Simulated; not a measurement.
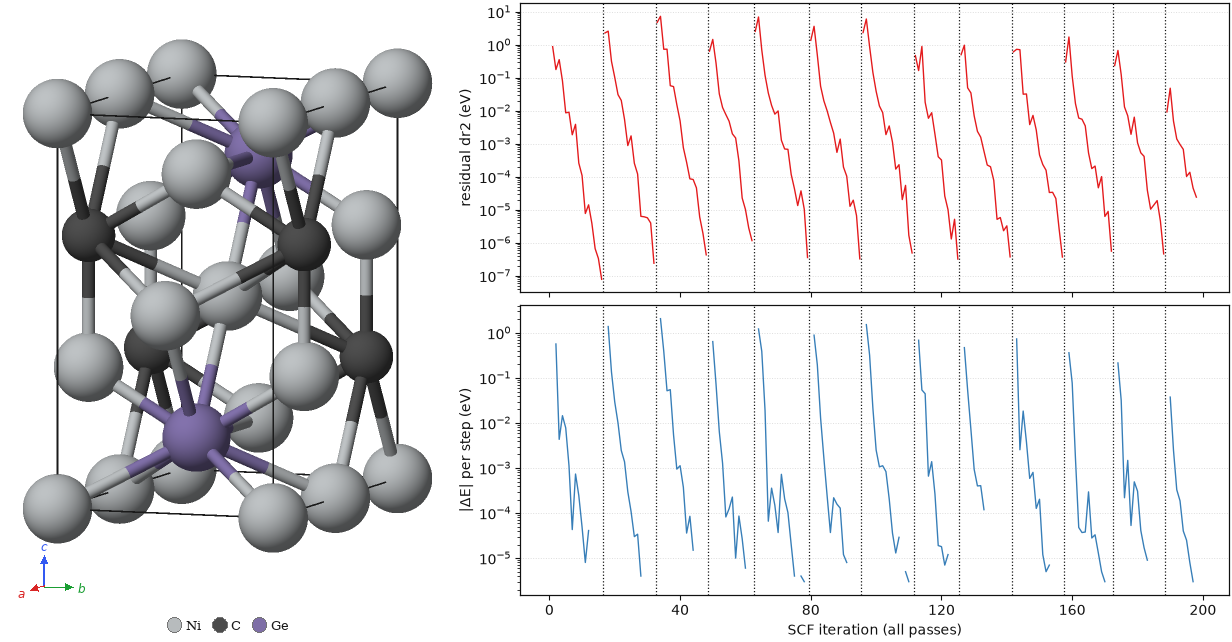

Beside the plot: the structure in its conventional cell.

The plot shows the SCF iterations of a calculation: density residual dr2, step-to-step change of the Harris–Foulkes energy. Each stretch between dotted lines is the SCF of one geometry step of a relaxation. Energy differences below 3 × 10⁻⁶ eV aren't drawn. The starting density is a sum of atomic densities corrected by a trained network.

Ni₄GeC (Pmma, 12 atoms in the cell); DFT r2SCAN, scalar-relativistic, plane waves, PAW; cutoff 500 eV, 10×6×6 k-mesh, Gaussian smearing of 0.1 eV, no spin polarisation.

Was self-consistency reached?

It did not finish: the time limit cut it off after 198 iterations in all. There are 13 passes, of 10 to 17 iterations. In pass 13 (steps counted along the axis), the residual first shoots up to about 0.05 at step 190. It is still falling at the last step (down to 2.4 × 10⁻⁵).

Run time: the r2SCAN cell relaxation behind this (12 atoms in its input) was stopped at its time limit after 26 min of wall time on 2 threads of virtual AMD Turin (Zen 5), with a peak memory of 1.6 GiB. The host was shared, so the time is rough. The program was a development build.
